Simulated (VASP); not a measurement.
# MnPSe3: cell size against the level of theory

Wanted: equilibrium cells of MnPSe3 at many levels, with their cost. The levels: LDA, PBEsol, r2SCAN, r2SCAN + rVV10, AM05 and PBEsol + D3(BJ). The start is a computed cell from the Materials Project.

Method: LDA, spin-polarised from a ferromagnetic start; plane waves and PAW (Mn_pv, P, Se), in the first sound run; inputs show where later runs differ, in VASP 6.6.1.

### 1. Set-up

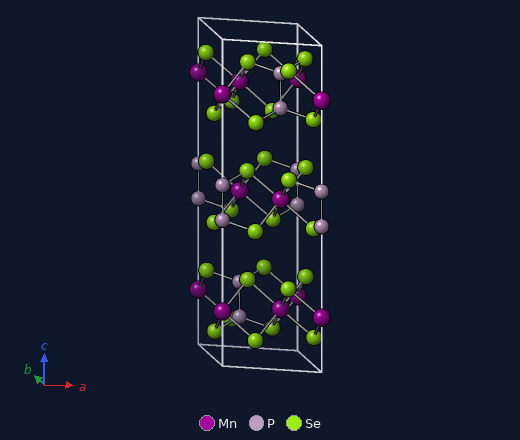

The starting structure, seen slightly off an axis (manganese purple, phosphorus pink, selenium green). This picture shows the conventional cell, with its axes. Some periodic images of atoms are drawn too.

As a file:

```cif
data_structure
_symmetry_space_group_name_H-M 'R-3:H'
_symmetry_Int_Tables_number 148
_cell_length_a 6.3996
_cell_length_b 6.3996
_cell_length_c 20.7165
_cell_angle_alpha 90.000
_cell_angle_beta 90.000
_cell_angle_gamma 120.000
_cell_volume 734.76
loop_
_atom_site_label
_atom_site_type_symbol
_atom_site_symmetry_multiplicity
_atom_site_Wyckoff_symbol
_atom_site_fract_x
_atom_site_fract_y
_atom_site_fract_z
_atom_site_occupancy
Mn1 Mn 6 c 0.66667 0.33333 0.16572 1
P1 P 6 c 0.33333 0.66667 0.22025 1
Se1 Se 18 f 0.33065 0.99556 0.08450 1
```

### 2. Relaxation with LDA

The start need not lie at this functional's minimum. ISIF = 3 frees volume, shape and positions, and EDIFFG sets the threshold on forces and stress at which the search stops. LDA, the lowest rung, knows the local density alone.

INCAR

```
SYSTEM = MnPSe3
PREC = Accurate
ENCUT = 520
EDIFF = 1E-06
NELM = 100
ISMEAR = -1
SIGMA = 0.05
LREAL = .FALSE.
ALGO = Normal
GGA = CA
NBANDS = 56
ISPIN = 2
MAGMOM = 4 4 0 0 0 0 0 0 0 0
LASPH = .TRUE.
LMAXMIX = 4
LORBIT = 11
LWAVE = .FALSE.
LCHARG = .FALSE.
KPAR = 8
IBRION = 2
NSW = 60
ISIF = 3
EDIFFG = -0.01
```

POSCAR

```
MnPSe3
1.0
    3.1997804373      1.8473940968      6.9054975756
   -3.1997804373      1.8473940968      6.9054975756
    0.0000000000     -3.6947881936      6.9054975756
Mn P Se
2 2 6
Direct
    0.8323828600      0.8323828600      0.8323828600
    0.1676171400      0.1676171400      0.1676171400
    0.5535793900      0.5535793900      0.5535793900
    0.4464206100      0.4464206100      0.4464206100
    0.4151439300      0.7494138000      0.0889330100
    0.0889330100      0.4151439300      0.7494138000
    0.7494138000      0.0889330100      0.4151439300
    0.5848560700      0.2505862000      0.9110669900
    0.9110669900      0.5848560700      0.2505862000
    0.2505862000      0.9110669900      0.5848560700
```

KPOINTS

```
Automatic mesh
0
Gamma
4 4 4
0 0 0
```

The projector-augmented-wave data sets are Mn_pv, P and Se (PBE family, release 64).

Started as:

```console
mpirun -np 8 vasp_std
```

The log of the run:

```text
[banner, memory and clock lines left out]
running    8 mpi-ranks, on    1 nodes
 distrk:  each k-point on    1 cores,    8 groups
 distr:  one band on    1 cores,    1 groups

 POSCAR found type information on POSCAR MnP Se
 POSCAR found :  3 types and      10 ions
|                                                                             |
|           W    W    AA    RRRRR   N    N  II  N    N   GGGG   !!!           |
|           W    W   A  A   R    R  NN   N  II  NN   N  G    G  !!!           |
|           W    W  A    A  R    R  N N  N  II  N N  N  G       !!!           |
|           W WW W  AAAAAA  RRRRR   N  N N  II  N  N N  G  GGG   !            |
|           WW  WW  A    A  R   R   N   NN  II  N   NN  G    G                |
|           W    W  A    A  R    R  N    N  II  N    N   GGGG   !!!           |
|                                                                             |
|     For optimal performance we recommend to set                             |
|       NCORE = 2 up to number-of-cores-per-socket                            |
|     NCORE specifies how many cores store one orbital (NPAR=cpu/NCORE).      |
|     This setting can greatly improve the performance of VASP for DFT.       |
|     The default, NCORE=1 might be grossly inefficient on modern             |
|     multi-core architectures or massively parallel machines. Do your        |
|     Unfortunately you need to use the default for GW and RPA                |
|     calculations (for HF NCORE is supported but not extensively tested      |
|     yet).                                                                   |
|                                                                             |

|                                                                             |
|               ----> ADVICE to this user running VASP <----                  |
|                                                                             |
|     You enforced a specific xc type in the INCAR file but a different       |
|     [... a line on the potential file left out ...]
|     I HOPE YOU KNOW WHAT YOU ARE DOING!                                     |
|                                                                             |

 LDA part: xc-table for (Slater(with rela. corr.)+CA(PZ))
 , standard interpolation
 POSCAR, INCAR and KPOINTS ok, starting setup
 FFT: planning ... GRIDC
 FFT: planning ... GRID_SOFT
 FFT: planning ... GRID
 WAVECAR not read
 entering main loop
       N       E                     dE             d eps       ncg     rms          rms(c)
DAV:   1     0.548024249454E+03    0.54802E+03   -0.33586E+04  3472   0.118E+03
DAV:   2    -0.835853001496E+01   -0.55638E+03   -0.52136E+03  3432   0.280E+02
DAV:   3    -0.592059282667E+02   -0.50847E+02   -0.49662E+02  3904   0.885E+01
DAV:   4    -0.604400737533E+02   -0.12341E+01   -0.12251E+01  3680   0.141E+01
DAV:   5    -0.604584532406E+02   -0.18379E-01   -0.18368E-01  3808   0.189E+00    0.180E+01
DAV:   6    -0.617402157027E+02   -0.12818E+01   -0.24306E+01  3696   0.345E+01    0.301E+01
DAV:   7    -0.575467002247E+02    0.41935E+01   -0.15110E+01  3512   0.350E+01    0.114E+01
DAV:   8    -0.578911266042E+02   -0.34443E+00   -0.17724E+00  3600   0.503E+00    0.641E+00
DAV:   9    -0.577078969558E+02    0.18323E+00   -0.45359E-01  3624   0.507E+00    0.216E+00
DAV:  10    -0.577230084990E+02   -0.15112E-01   -0.15743E-01  3800   0.149E+00    0.116E+00
DAV:  11    -0.577225430675E+02    0.46543E-03   -0.10359E-02  3640   0.504E-01    0.387E-01
DAV:  12    -0.577224040908E+02    0.13898E-03   -0.17047E-03  3608   0.162E-01    0.186E-01
DAV:  13    -0.577224856689E+02   -0.81578E-04   -0.32824E-04  3800   0.882E-02    0.719E-02
DAV:  14    -0.577224950206E+02   -0.93518E-05   -0.27400E-05  3848   0.222E-02    0.250E-02
DAV:  15    -0.577224957914E+02   -0.77077E-06   -0.29204E-06  3448   0.102E-02
   1 F= -.57722496E+02 E0= -.57701180E+02  d E =-.577225E+02  mag=     9.5096
 curvature:   0.00 expect dE= 0.000E+00 dE for cont linesearch  0.000E+00
 trial: gam= 0.00000 g(F)=  0.940E-01 g(S)=  0.374E+00 ort = 0.000E+00 (trialstep = 0.100E+01)
 search vector abs. value=  0.468E+00
 bond charge predicted
       N       E                     dE             d eps       ncg     rms          rms(c)
DAV:   1    -0.623079219965E+02   -0.45854E+01   -0.64304E+01  3408   0.535E+01    0.209E+01
DAV:   2    -0.633730143293E+02   -0.10651E+01   -0.28177E+01  3472   0.409E+01    0.297E+01
DAV:   3    -0.579221264485E+02    0.54509E+01   -0.21735E+01  3456   0.411E+01    0.113E+01
DAV:   4    -0.580489156525E+02   -0.12679E+00   -0.33801E+00  3456   0.696E+00    0.679E+00
DAV:   5    -0.580572255351E+02   -0.83099E-02   -0.29394E-01  3680   0.352E+00    0.397E+00
DAV:   6    -0.580475381805E+02    0.96874E-02   -0.79262E-02  4128   0.147E+00    0.204E+00
DAV:   7    -0.580250443462E+02    0.22494E-01   -0.29971E-02  3864   0.143E+00    0.821E-01
DAV:   8    -0.580218384931E+02    0.32059E-02   -0.11879E-02  3896   0.550E-01    0.378E-01
DAV:   9    -0.580221622113E+02   -0.32372E-03   -0.14429E-03  3664   0.179E-01    0.889E-02
DAV:  10    -0.580221978923E+02   -0.35681E-04   -0.11863E-04  3744   0.504E-02    0.549E-02
DAV:  11    -0.580221955378E+02    0.23545E-05   -0.22642E-05  3640   0.252E-02    0.221E-02
DAV:  12    -0.580221959671E+02   -0.42929E-06   -0.64599E-06  3648   0.995E-03
   2 F= -.58022196E+02 E0= -.58001521E+02  d E =-.299700E+00  mag=     8.8762
[... from here on, the cycles between the ionic steps are left out ...]
   3 F= -.58029122E+02 E0= -.58008011E+02  d E =-.306626E+00  mag=     8.8576
   4 F= -.58220632E+02 E0= -.58185960E+02  d E =-.191510E+00  mag=     8.3947
   5 F= -.58380105E+02 E0= -.58348604E+02  d E =-.350984E+00  mag=     6.3929
   6 F= -.58696375E+02 E0= -.58673826E+02  d E =-.667253E+00  mag=     3.8346
   7 F= -.57850015E+02 E0= -.57810474E+02  d E =0.179106E+00  mag=     2.7938
   8 F= -.58735902E+02 E0= -.58708376E+02  d E =-.706781E+00  mag=     3.5045
   9 F= -.58846227E+02 E0= -.58812594E+02  d E =-.110324E+00  mag=     3.1428
  10 F= -.58853597E+02 E0= -.58820964E+02  d E =-.117694E+00  mag=     3.2035
  11 F= -.58904711E+02 E0= -.58873835E+02  d E =-.511144E-01  mag=     3.3928
  12 F= -.58912406E+02 E0= -.58882421E+02  d E =-.588090E-01  mag=     3.4874
  13 F= -.58939438E+02 E0= -.58908908E+02  d E =-.270327E-01  mag=     3.4461
  14 F= -.58951785E+02 E0= -.58920486E+02  d E =-.393791E-01  mag=     3.4004
  15 F= -.58952229E+02 E0= -.58920748E+02  d E =-.398234E-01  mag=     3.3901
  16 F= -.58958372E+02 E0= -.58926647E+02  d E =-.614249E-02  mag=     3.3953
  17 F= -.58961209E+02 E0= -.58929160E+02  d E =-.897997E-02  mag=     3.4006
  18 F= -.58965932E+02 E0= -.58933881E+02  d E =-.472266E-02  mag=     3.3868
  19 F= -.58977516E+02 E0= -.58945407E+02  d E =-.163074E-01  mag=     3.3363
  20 F= -.58987048E+02 E0= -.58954953E+02  d E =-.258392E-01  mag=     3.1996
  21 F= -.58992686E+02 E0= -.58960966E+02  d E =-.563826E-02  mag=     3.2262
  22 F= -.58993875E+02 E0= -.58962365E+02  d E =-.682674E-02  mag=     3.2426
  23 F= -.58995529E+02 E0= -.58963742E+02  d E =-.165433E-02  mag=     3.2337
  24 F= -.58997802E+02 E0= -.58965121E+02  d E =-.392687E-02  mag=     3.2099
  25 F= -.58997808E+02 E0= -.58965065E+02  d E =-.393303E-02  mag=     3.2083
 curvature:  -1.41 expect dE=-0.453E-03 dE for cont linesearch -0.105E-06
 trial: gam= 0.13158 g(F)=  0.510E-04 g(S)=  0.271E-03 ort =-0.158E-04 (trialstep = 0.101E+01)
 search vector abs. value=  0.376E-03
 bond charge predicted
       N       E                     dE             d eps       ncg     rms          rms(c)
DAV:   1    -0.590018826822E+02   -0.40737E-02   -0.46123E-02  3480   0.181E+00    0.804E-01
DAV:   2    -0.590626624303E+02   -0.60780E-01   -0.24475E-01  3640   0.299E+00    0.323E+00
DAV:   3    -0.589978176432E+02    0.64845E-01   -0.14963E-01  3552   0.240E+00    0.110E-01
DAV:   4    -0.589979543783E+02   -0.13674E-03   -0.44211E-03  3480   0.195E-01    0.118E-01
DAV:   5    -0.589978882910E+02    0.66087E-04   -0.28311E-04  3520   0.103E-01    0.280E-02
DAV:   6    -0.589978870592E+02    0.12318E-05   -0.11370E-05  3672   0.143E-02    0.151E-02
DAV:   7    -0.589978860359E+02    0.10232E-05   -0.24681E-06  2920   0.801E-03    0.506E-03
DAV:   8    -0.589978860860E+02   -0.50092E-07   -0.50233E-07  2032   0.350E-03
  26 F= -.58997886E+02 E0= -.58965080E+02  d E =-.781141E-04  mag=     3.2241
 trial-energy change:   -0.000078  1 .order   -0.000078   -0.000324    0.000168
 step:   0.6674(harm=  0.6674)  dis= 0.00060  next Energy=   -58.997915 (dE=-0.107E-03)
 reached required accuracy - stopping structural energy minimisation
```

It took 20 min on 8 MPI ranks of Intel Xeon 6975P-C (Granite Rapids), shared host; peak memory 5.6 GiB.

Lines that name or quote the potential files are left out of all logs, and their timing lines are given in words.

From OUTCAR (step 2):

```text
ion  position               nearest neighbor table
   1  0.832  0.832  0.832-   5 2.73   7 2.73   6 2.73   9 2.74  10 2.74   8 2.74
   2  0.168  0.168  0.168-   8 2.73  10 2.73   9 2.73   6 2.74   7 2.74   5 2.74
   3  0.554  0.554  0.554-   9 2.19   8 2.19  10 2.19   4 2.22
   4  0.446  0.446  0.446-   6 2.19   5 2.19   7 2.19   3 2.22
   5  0.415  0.749  0.089-   4 2.19   1 2.73   2 2.74
   6  0.089  0.415  0.749-   4 2.19   1 2.73   2 2.74
   7  0.749  0.089  0.415-   4 2.19   1 2.73   2 2.74
   8  0.585  0.251  0.911-   3 2.19   2 2.73   1 2.74
   9  0.911  0.585  0.251-   3 2.19   2 2.73   1 2.74
  10  0.251  0.911  0.585-   3 2.19   2 2.73   1 2.74

  LATTYP: Found a trigonal (rhomboedric) cell.
 ALAT       =     7.8318169388
 COS(alpha) =     0.6661546757

 Subroutine GETGRP returns: Found  6 space group operations
 (whereof  6 operations were pure point group operations)

The static configuration has the point symmetry S_6 .

 Found     14 irreducible k-points:

   k-points           NKPTS =     14   k-points in BZ     NKDIM =     14   number of bands    NBANDS=     56

   dimension x,y,z NGX =    60 NGY =   60 NGZ =   60
   dimension x,y,z NGXF=   120 NGYF=  120 NGZF=  120

   ENCUT  =  520.0 eV  38.22 Ry    6.18 a.u.  14.56 14.56 14.56*2*pi/ulx,y,z

   NELECT =      72.0000    total number of electrons

 k-points in reciprocal lattice and weights: Automatic mesh
   0.00000000  0.00000000  0.00000000       0.016
   0.25000000  0.00000000 -0.00000000       0.094
   0.50000000  0.00000000 -0.00000000       0.047
   0.25000000  0.25000000 -0.00000000       0.094
   0.50000000  0.25000000 -0.00000000       0.094
   0.50000000 -0.00000000 -0.25000000       0.094
  -0.25000000  0.25000000  0.00000000       0.094
   0.50000000  0.50000000 -0.00000000       0.047
   0.25000000  0.25000000  0.25000000       0.031
[...]
-0.25000000  0.50000000  0.25000000       0.094
   0.50000000  0.50000000  0.50000000       0.016

 average (electrostatic) potential at core
       1 -68.1291       2 -68.1291       3 -83.9026       4 -83.9026       5 -52.7932
       6 -52.7932       7 -52.7932       8 -52.7932       9 -52.7932      10 -52.7932

 E-fermi :   5.9671

 spin component 1
 k-point     1 :       0.0000    0.0000    0.0000
  band No.  band energies     occupation
    ...
     33       4.6249      1.00000
     34       4.6671      1.00000
     35       4.8604      1.00000
     36       4.8604      1.00000
     37       5.5292      0.99984
     38       6.3155      0.00094
     39       6.4085      0.00015
     40       6.9445      0.00000
     41       6.9445      0.00000
     42       7.4606      0.00000
    ...

 k-point     2 :       0.2500    0.0000   -0.0000
  band No.  band energies     occupation
    ...
     33       4.6090      1.00000
     34       4.8459      1.00000
     35       4.8870      1.00000
     36       4.9376      1.00000
     37       5.4050      0.99999
     38       6.1256      0.04031
     39       6.7692      0.00000
     40       7.0109      0.00000
     41       7.0526      0.00000
     42       7.3987      0.00000
    ...

 k-point     3 :       0.5000    0.0000   -0.0000
  band No.  band energies     occupation
    ...
     34       4.7948      1.00000
     35       4.8104      1.00000
     36       4.9770      1.00000
     37       5.3512      1.00000
     38       5.8965      0.80410
     39       6.5052      0.00002
     40       6.7889      0.00000
     41       7.1719      0.00000
     42       7.4077      0.00000
     43       7.6296      0.00000
    ...

 k-point     4 :       0.2500    0.2500   -0.0000
  band No.  band energies     occupation
    ...
     33       4.6596      1.00000
     34       4.7548      1.00000
     35       4.7847      1.00000
     36       4.9292      1.00000
     37       5.3287      1.00000
     38       5.9757      0.45723
     39       6.7804      0.00000
     40       6.9327      0.00000
     41       7.1199      0.00000
     42       7.2006      0.00000
    ...

 k-point     5 :       0.5000    0.2500   -0.0000
  band No.  band energies     occupation
    ...
     34       4.7626      1.00000
     35       4.8096      1.00000
     36       4.9053      1.00000
     37       5.2157      1.00000
     38       5.7089      0.99431
     39       6.6208      0.00000
     40       6.8106      0.00000
     41       7.0949      0.00000
     42       7.1712      0.00000
     43       7.5809      0.00000
    ...

 k-point     6 :       0.5000   -0.0000   -0.2500
  band No.  band energies     occupation
    ...
     34       4.6944      1.00000
     35       4.8167      1.00000
     36       4.8486      1.00000
     37       4.9679      1.00000
     38       5.9572      0.54929
     39       6.4228      0.00011
     40       6.9155      0.00000
     41       7.1400      0.00000
     42       7.2639      0.00000
     43       7.4882      0.00000
    ...

  Total       -0.0919592     -0.0919592     -0.0849285     -0.0000001     -0.0000000      0.0000000
  in kB       -0.7783365     -0.7783365     -0.7188289     -0.0000006     -0.0000000      0.0000000
  external PRESSURE =      -0.7585006 kB  Pullay stress =       0.0000000 kB

  energy-cutoff  :      520.00
  volume of cell :      189.29
      direct lattice vectors                 reciprocal lattice vectors
     3.080695402  1.778640319  5.757714405     0.162301018  0.093704536  0.057893343
    -3.080695401  1.778640320  5.757714405    -0.162301018  0.093704537  0.057893343
    -0.000000001 -3.557280639  5.757714405    -0.000000000 -0.187409073  0.057893343

 POSITION                                       TOTAL-FORCE (eV/Angst)
 -----------------------------------------------------------------------------------
     -0.00000      0.00000     14.45459        -0.000000      0.000000      0.009902
     -0.00000      0.00000      2.81855         0.000000     -0.000000     -0.009902
     -0.00000      0.00000      9.74118         0.000000      0.000000     -0.002135
     -0.00000      0.00000      7.53196         0.000000      0.000000      0.002135
     -1.12984      2.00758      7.21109        -0.003461     -0.004358      0.008160
     -1.17369     -1.98226      7.21109         0.005505     -0.000818      0.008160
      2.30354     -0.02531      7.21109        -0.002044      0.005176      0.008160
      1.12984     -2.00758     10.06205         0.003461      0.004358     -0.008160
      1.17369      1.98226     10.06205        -0.005505      0.000818     -0.008160
     -2.30354      0.02531     10.06205         0.002044     -0.005176     -0.008160
 -----------------------------------------------------------------------------------
    total drift:                               -0.000000     -0.000000      0.000000

  FREE ENERGIE OF THE ION-ELECTRON SYSTEM (eV)
  ---------------------------------------------------
  free  energy   TOTEN  =       -58.9978860860 eV

  energy  without entropy=      -58.9322739133  energy(sigma->0) =      -58.96508000

 reached required accuracy - stopping structural energy minimisation

 total charge
# of ion       s       p       d       tot
------------------------------------------
    1        0.309   6.325   5.234  11.868
    2        0.309   6.325   5.234  11.868
    3        1.073   1.340   0.000   2.413
    4        1.073   1.340   0.000   2.413
    5        1.493   2.271   0.070   3.835
    6        1.493   2.271   0.070   3.835
    7        1.493   2.271   0.070   3.835
    8        1.493   2.271   0.070   3.835
    9        1.493   2.271   0.070   3.835
   10        1.493   2.271   0.070   3.835
--------------------------------------------------
tot         11.725  28.957  10.887  51.570

 magnetization (x)
# of ion       s       p       d       tot
------------------------------------------
    1        0.011   0.020   1.604   1.635
    2        0.011   0.020   1.604   1.635
    3       -0.001  -0.004   0.000  -0.005
    4       -0.001  -0.004   0.000  -0.005
    5        0.002  -0.020   0.001  -0.018
    6        0.002  -0.020   0.001  -0.018
    7        0.002  -0.020   0.001  -0.018
    8        0.002  -0.020   0.001  -0.018
    9        0.002  -0.020   0.001  -0.018
   10        0.002  -0.020   0.001  -0.018
--------------------------------------------------
tot          0.031  -0.089   3.212   3.154

[... 6 further parts left out ...]
```

The magnetic state follows from one typed start and may not be the lowest. Experiment finds antiferromagnetic order in this phase (below 70 K, arxiv:2406.05319), so this ferromagnetic run describes another state. The k-mesh is coarse for a metal. The bonds form layers, held to each other by dispersion, which LDA lacks; its overbinding stands in for it by accident. The PAW data sets were made with PBE, though LDA sets exist; this is a small mismatch. After so large a change of volume the plane waves of the start cell no longer fit, so the final stress carries a basis-set error. The run keeps the 6 symmetry operations of its start, so it cannot find a distortion of lower symmetry.

(Part 1 of 4 ends here.)

[Lines on the potential files, build, host, timing and source positions are cut from VASP's logs without a mark.]

[Logs are printed without paths, hosts, clocks, repeated set-up lines and the standing remarks that a program may print on its own settings, such as how far it seeks lower states.]

[Hosts, paths, dates, database ids (printed as entryN), source tags and the programs' standing remarks are cut or masked in the printed files.]

[A measured line is paired with the nearest computed mode of its activity, which favours agreement.]

[In band tables of VASP the shares of atoms and orbitals are scaled to a sum of 1 inside the atoms' spheres.]
